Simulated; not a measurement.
# CH5Cl2NSi: one molecule under many settings

How do the results and run time of CH5Cl2NSi respond when the settings are drawn wide?

The runs use an electronic-structure code, Gaussian basis; the settings change from run to run.

## (1) The geometry

An earlier PBE0-D4 in a triple-zeta def2 set relaxation fixed the geometry.

SMILES `CN[SiH](Cl)Cl`, 10 atoms, charge 0, spin multiplicity 1.

Atoms are counted from 1 here; the program's logs count them from 0.

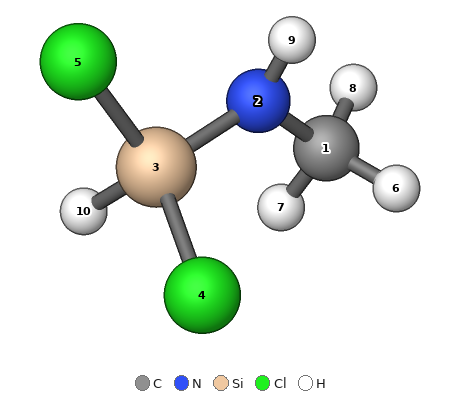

The geometry (carbon grey, nitrogen blue, silicon light orange, chlorine green, hydrogen white); atoms are numbered from 1 in the order of the file.

## (2) wB97/cc-pVDZ

Options: a point charge of -1.00 e beside it, the search for lower states set to light.

File in.yaml:

```yaml
crystal:
  periodic: [false, false, false]
  atoms:
    - {symbol: C, position_ang: [-0.559425, -1.128521, 0.713198]}
    - {symbol: N, position_ang: [-0.117099, 0.247490, 0.591617]}
    - {symbol: Si, position_ang: [0.694039, 0.836043, -0.767949]}
    - {symbol: Cl, position_ang: [-0.434734, 0.847842, -2.489319]}
    - {symbol: Cl, position_ang: [1.242888, 2.760954, -0.367227]}
    - {symbol: H, position_ang: [-1.574280, -1.287826, 0.332424]}
    - {symbol: H, position_ang: [0.110982, -1.780544, 0.147415]}
    - {symbol: H, position_ang: [-0.522423, -1.454428, 1.755631]}
    - {symbol: H, position_ang: [-0.628114, 0.903347, 1.161466]}
    - {symbol: H, position_ang: [1.871366, 0.004442, -1.074455]}
basis:
  gaussian: {orbitals: cc-pVDZ, point_charges: [{charge: -1.00, position_ang: [5.873, -0.463, -0.263]}]}
hamiltonian: {xc: {name: wB97}}
scf: {lower_state_search: light}
output: {forces: true}
```

Started as:

```console
> dft run in.yaml --threads 4 --pin off --events-out ev --progress --plain --max-ram 10444MiB
```

What it wrote, cut to the lines that bear on the results:

```text
Functional definition: wB97
  name "wB97"
  cite "Chai & Head-Gordon, J. Chem. Phys. 128, 084106 (2008) doi:10.1063/1.2834918"
  cite "Becke, J. Chem. Phys. 107, 8554 (1997) doi:10.1063/1.475007"
[...]
  # The coefficients of nought are those of the uniform gas.
[...]
      + integral(e_c_pw_opposite_spin*poly(b97_u_opposite, 1, cos1, cos2, cos3, cos4))
1434 factors; their error is unknown
401 factors; integrals over basis functions are off by at most 1.6e-5 eV
[...]
mean field -35534.22243740 eV, -1305.8585886135 hartree, gradient 4.1e-5 eV, S^2 0.000000; 0 other end points of the search recorded, 0 dependent functions left out
[...]
reference -35534.22242847 eV, -1305.8585882853 hartree; 33, 33 occupied and 74, 74 virtual orbitals, 1434 factors
Total energy: -35534.22242847 eV, -1305.8585882853 hartree
Atom 0 at    -0.559425    -1.128521     0.713198 Å, force     0.061564     0.234390    -0.023567 eV/Å
Atom 1 at    -0.117099     0.247490     0.591617 Å, force    -0.395729    -0.243923     0.516281 eV/Å
Atom 2 at     0.694039     0.836043    -0.767949 Å, force     1.127655    -0.305147    -0.180240 eV/Å
Atom 3 at    -0.434734     0.847842    -2.489319 Å, force    -0.519352     0.071112    -0.547268 eV/Å
Atom 4 at     1.242888     2.760954    -0.367227 Å, force    -0.024974     0.519385     0.080331 eV/Å
Atom 5 at    -1.574280    -1.287826     0.332424 Å, force    -0.362255    -0.077344    -0.120533 eV/Å
Atom 6 at     0.110982    -1.780544     0.147415 Å, force     0.235147    -0.198388    -0.157085 eV/Å
Atom 7 at    -0.522423    -1.454428     1.755631 Å, force     0.021087    -0.123336     0.321443 eV/Å
Atom 8 at    -0.628114     0.903347     1.161466 Å, force    -0.180002     0.190996     0.187018 eV/Å
Atom 9 at     1.871366     0.004442    -1.074455 Å, force     0.089368    -0.049658    -0.075482 eV/Å
Dipole moment:     0.063145    -0.408785     0.420064 e Å
```

Run time: 2.7 s. Hardware: 4 threads of Intel Xeon Platinum 8488C, shared host.

Largest force 1.182 eV/Å, dipole 2.83 D.

## (3) HSE06/aug-cc-pVDZ

Options: atoms shaken by 0.03 Å.

File in.yaml:

```yaml
crystal:
  periodic: [false, false, false]
  atoms:
    - {symbol: C, position_ang: [-0.562061, -1.140414, 0.709860]}
    - {symbol: N, position_ang: [-0.142805, 0.261646, 0.558383]}
    - {symbol: Si, position_ang: [0.674020, 0.783808, -0.782966]}
    - {symbol: Cl, position_ang: [-0.441277, 0.840327, -2.503316]}
    - {symbol: Cl, position_ang: [1.233410, 2.763743, -0.377545]}
    - {symbol: H, position_ang: [-1.554109, -1.293040, 0.356741]}
    - {symbol: H, position_ang: [0.128941, -1.794497, 0.148003]}
    - {symbol: H, position_ang: [-0.487943, -1.479389, 1.776978]}
    - {symbol: H, position_ang: [-0.617088, 0.912677, 1.163991]}
    - {symbol: H, position_ang: [1.824689, 0.012162, -1.051429]}
basis:
  gaussian: {orbitals: aug-cc-pVDZ}
hamiltonian: {xc: {name: HSE06}}
output: {forces: true}
```

Launched as before.

What it wrote, cut to the lines that bear on the results:

```text
Functional definition: HSE06
  name "HSE06"
  cite "Heyd, Scuseria & Ernzerhof, J. Chem. Phys. 118, 8207 (2003) doi:10.1063/1.1564060"
  cite "Krukau, Vydrov, Izmaylov & Scuseria, J. Chem. Phys. 125, 224106 (2006) doi:10.1063/1.2404663"
  cite "Heyd & Scuseria, J. Chem. Phys. 120, 7274 (2004) doi:10.1063/1.1668634"
  cite "Ernzerhof & Perdew, J. Chem. Phys. 109, 3313 (1998) doi:10.1063/1.476928"
  cite "Perdew, Burke & Ernzerhof, Phys. Rev. Lett. 77, 3865 (1996) doi:10.1103/PhysRevLett.77.3865"
  parent pbe
[...]
  # The whole range is PBE's own exchange, as in plane waves. The composition of these papers is wPBEh.
[...]
1697 factors; integrals over basis functions are off by at most 7.1e-4 eV
203 factors; integrals over basis functions are off by at most 9.2e-7 eV
[...]
Atom 0 at    -0.562061    -1.140414     0.709860 Å, force     1.462529     0.250362     0.977473 eV/Å
Atom 1 at    -0.142805     0.261646     0.558383 Å, force    -0.869491    -1.373611     1.647555 eV/Å
Atom 2 at     0.674020     0.783808    -0.782966 Å, force     0.063591     2.006697    -0.476672 eV/Å
Atom 3 at    -0.441277     0.840327    -2.503316 Å, force    -0.352219    -0.051863    -0.652134 eV/Å
Atom 4 at     1.233410     2.763743    -0.377545 Å, force    -0.022752    -0.221459    -0.070014 eV/Å
Atom 5 at    -1.554109    -1.293040     0.356741 Å, force    -1.190516    -0.311498    -0.410807 eV/Å
Atom 6 at     0.128941    -1.794497     0.148003 Å, force    -0.174006     0.145123    -0.010112 eV/Å
Atom 7 at    -0.487943    -1.479389     1.776978 Å, force    -0.091678     0.357347    -0.646543 eV/Å
Atom 8 at    -0.617088     0.912677     1.163991 Å, force    -0.071585     0.119480     0.002937 eV/Å
Atom 9 at     1.824689     0.012162    -1.051429 Å, force     1.246127    -0.920578    -0.361683 eV/Å
Dipole moment:    -0.161773    -0.464199     0.389956 e Å
```

Run time: 3.9 s. Hardware: 4 threads of Intel Xeon Platinum 8488C, shared host; peak memory 0.61 GiB.

Largest force 2.315 eV/Å, dipole 3.01 D.

## (4) rPW86-PBE/def2-TZVPP

This run has the search for lower states set to light.

File in.yaml:

```yaml
crystal:
  periodic: [false, false, false]
  atoms:
    - {symbol: C, position_ang: [-0.559425, -1.128521, 0.713198]}
    - {symbol: N, position_ang: [-0.117099, 0.247490, 0.591617]}
    - {symbol: Si, position_ang: [0.694039, 0.836043, -0.767949]}
    - {symbol: Cl, position_ang: [-0.434734, 0.847842, -2.489319]}
    - {symbol: Cl, position_ang: [1.242888, 2.760954, -0.367227]}
    - {symbol: H, position_ang: [-1.574280, -1.287826, 0.332424]}
    - {symbol: H, position_ang: [0.110982, -1.780544, 0.147415]}
    - {symbol: H, position_ang: [-0.522423, -1.454428, 1.755631]}
    - {symbol: H, position_ang: [-0.628114, 0.903347, 1.161466]}
    - {symbol: H, position_ang: [1.871366, 0.004442, -1.074455]}
basis:
  gaussian: {orbitals: def2-TZVPP}
hamiltonian: {xc: {name: rPW86-PBE}}
scf: {lower_state_search: light}
```

Same command.

What it wrote:

```text
Functional definition: rPW86-PBE
  name "rPW86-PBE"
  cite "Murray, Lee & Langreth, J. Chem. Theory Comput. 5, 2754 (2009) doi:10.1021/ct900365q"
  cite "Perdew, Burke & Ernzerhof, Phys. Rev. Lett. 77, 3865 (1996) doi:10.1103/PhysRevLett.77.3865"
  parent pbe
  exchange = rpw86_x
  correlation = pbe_c
1506 factors; their error is unknown
mean field evaluation 1: about -35558.8035 eV, gradient 7.8e1 eV
mean field evaluation 2: about -35508.4005 eV, gradient 1.5e2 eV
mean field evaluation 4: about -35571.1007 eV, gradient 1.3e1 eV
mean field evaluation 8: about -35571.4445 eV, gradient 2.8e-1 eV
mean field evaluation 16: about -35571.4001 eV, gradient 3.3e-4 eV
mean field -35571.40011728 eV, -1307.2248431489 hartree, gradient 6.6e-5 eV, S^2 0.000000; 0 other end points of the search recorded, 0 dependent functions left out
reference -35571.40023171 eV, -1307.2248473544 hartree; 33, 33 occupied and 225, 225 virtual orbitals, 1506 factors
Total energy: -35571.40023171 eV, -1307.2248473544 hartree
```

It took 3.7 s on 4 threads of Intel Xeon Platinum 8488C, shared host.

## (5) r2SCAN50/def2-TZVP

This run has atoms shaken by 0.03 Å, a point charge of 1.00 e beside it.

File in.yaml:

```yaml
crystal:
  periodic: [false, false, false]
  atoms:
    - {symbol: C, position_ang: [-0.544065, -1.136006, 0.749586]}
    - {symbol: N, position_ang: [-0.130691, 0.267936, 0.601155]}
    - {symbol: Si, position_ang: [0.727757, 0.791058, -0.778598]}
    - {symbol: Cl, position_ang: [-0.494245, 0.866851, -2.487409]}
    - {symbol: Cl, position_ang: [1.236853, 2.726079, -0.374383]}
    - {symbol: H, position_ang: [-1.533932, -1.329758, 0.343916]}
    - {symbol: H, position_ang: [0.100715, -1.776425, 0.126155]}
    - {symbol: H, position_ang: [-0.547112, -1.443092, 1.730769]}
    - {symbol: H, position_ang: [-0.634412, 0.878455, 1.198118]}
    - {symbol: H, position_ang: [1.927250, -0.001057, -1.060768]}
basis:
  gaussian: {orbitals: def2-TZVP, point_charges: [{charge: 1.00, position_ang: [4.550, 0.004, 0.323]}]}
hamiltonian: {xc: {name: r2SCAN50}}
output: {forces: true}
```

Same command.

What it wrote, cut to the lines that bear on the results:

```text
Functional definition: r2SCAN50
  name "r2SCAN50"
  cite "Bursch, Neugebauer, Ehlert & Grimme, J. Chem. Phys. 156, 134105 (2022) doi:10.1063/5.0086040"
  cite "Furness, Kaplan, Ning, Perdew & Sun, J. Phys. Chem. Lett. 11, 8208 (2020) doi:10.1021/acs.jpclett.0c02405"
  cite "Furness, Kaplan, Ning, Perdew & Sun, J. Phys. Chem. Lett. 11, 9248 (2020) doi:10.1021/acs.jpclett.0c03077"
  parent r2scan
[...]
1466 factors; their error is unknown
[...]
mean field -35532.33676104 eV, -1305.7892912853 hartree, gradient 7.3e-6 eV, S^2 0.000000; 0 other end points of the search recorded, 0 dependent functions left out
[...]
reference -35532.33676794 eV, -1305.7892915388 hartree; 33, 33 occupied and 170, 170 virtual orbitals, 1466 factors
Total energy: -35532.33676794 eV, -1305.7892915388 hartree
Atom 0 at    -0.544065    -1.136006     0.749586 Å, force     0.011890     0.774645    -3.043344 eV/Å
Atom 1 at    -0.130691     0.267936     0.601155 Å, force     0.974423    -1.383436    -0.842179 eV/Å
Atom 2 at     0.727757     0.791058    -0.778598 Å, force    -2.544989     0.925795     0.206488 eV/Å
Atom 3 at    -0.494245     0.866851    -2.487409 Å, force     1.135236    -0.297023     1.056237 eV/Å
Atom 4 at     1.236853     2.726079    -0.374383 Å, force     0.305120    -0.344536    -0.109764 eV/Å
Atom 5 at    -1.533932    -1.329758     0.343916 Å, force    -0.078219     0.285146     0.075828 eV/Å
Atom 6 at     0.100715    -1.776425     0.126155 Å, force    -0.063056     0.261296     0.622932 eV/Å
Atom 7 at    -0.547112    -1.443092     1.730769 Å, force     0.328657    -0.616597     2.080409 eV/Å
Atom 8 at    -0.634412     0.878455     1.198118 Å, force    -0.058973     0.502404    -0.031239 eV/Å
Atom 9 at     1.927250    -0.001057    -1.060768 Å, force     0.112685    -0.178531     0.028253 eV/Å
Dipole moment:    -0.479818    -0.313066     0.312303 e Å
```

Wall time 4.1 s (4 threads of Intel Xeon Platinum 8488C, shared host); peak memory 0.64 GiB.

Largest force 3.140 eV/Å, dipole 3.13 D.

## (6) RPBE/cc-pVTZ-DK

File in.yaml:

```yaml
crystal:
  periodic: [false, false, false]
  atoms:
    - {symbol: C, position_ang: [-0.559425, -1.128521, 0.713198]}
    - {symbol: N, position_ang: [-0.117099, 0.247490, 0.591617]}
    - {symbol: Si, position_ang: [0.694039, 0.836043, -0.767949]}
    - {symbol: Cl, position_ang: [-0.434734, 0.847842, -2.489319]}
    - {symbol: Cl, position_ang: [1.242888, 2.760954, -0.367227]}
    - {symbol: H, position_ang: [-1.574280, -1.287826, 0.332424]}
    - {symbol: H, position_ang: [0.110982, -1.780544, 0.147415]}
    - {symbol: H, position_ang: [-0.522423, -1.454428, 1.755631]}
    - {symbol: H, position_ang: [-0.628114, 0.903347, 1.161466]}
    - {symbol: H, position_ang: [1.871366, 0.004442, -1.074455]}
basis:
  gaussian: {orbitals: cc-pVTZ-DK}
hamiltonian: {xc: {name: RPBE}}
output: {forces: true}
```

Same command.

What it wrote, cut to the lines that bear on the results:

```text
Functional definition: RPBE
  name "RPBE"
  cite "Hammer, Hansen & Nørskov, Phys. Rev. B 59, 7413 (1999) doi:10.1103/PhysRevB.59.7413"
  cite "Perdew, Burke & Ernzerhof, Phys. Rev. Lett. 77, 3865 (1996) doi:10.1103/PhysRevLett.77.3865"
[...]
1468 factors; their error is unknown
[...]
mean field -35629.32195059 eV, -1309.3534312624 hartree, gradient 2.0e-5 eV, S^2 0.000000; 0 other end points of the search recorded, 0 dependent functions left out
[...]
reference -35629.32199398 eV, -1309.3534328568 hartree; 33, 33 occupied and 199, 199 virtual orbitals, 1468 factors
Total energy: -35629.32199398 eV, -1309.3534328568 hartree
Relativity: scalar
Atom 0 at    -0.559425    -1.128521     0.713198 Å, force    -0.110903    -0.287071     0.052757 eV/Å
Atom 1 at    -0.117099     0.247490     0.591617 Å, force     0.013455     0.007272     0.448608 eV/Å
Atom 2 at     0.694039     0.836043    -0.767949 Å, force     0.348933    -0.102165    -0.214296 eV/Å
Atom 3 at    -0.434734     0.847842    -2.489319 Å, force    -0.383399    -0.004386    -0.642244 eV/Å
Atom 4 at     1.242888     2.760954    -0.367227 Å, force     0.227431     0.675795     0.143964 eV/Å
Atom 5 at    -1.574280    -1.287826     0.332424 Å, force    -0.261412    -0.086554    -0.080833 eV/Å
Atom 6 at     0.110982    -1.780544     0.147415 Å, force     0.132942    -0.168174    -0.114856 eV/Å
Atom 7 at    -0.522423    -1.454428     1.755631 Å, force    -0.007399    -0.102331     0.257820 eV/Å
Atom 8 at    -0.628114     0.903347     1.161466 Å, force    -0.186756     0.224922     0.198280 eV/Å
Atom 9 at     1.871366     0.004442    -1.074455 Å, force     0.227107    -0.157306    -0.049200 eV/Å
Dipole moment:    -0.152101    -0.308079     0.376288 e Å
```

Run time: 2.2 s. Hardware: 4 threads of Intel Xeon Platinum 8488C, shared host.

Largest force 0.748 eV/Å, dipole 2.45 D.

[end of part 1 of 2]
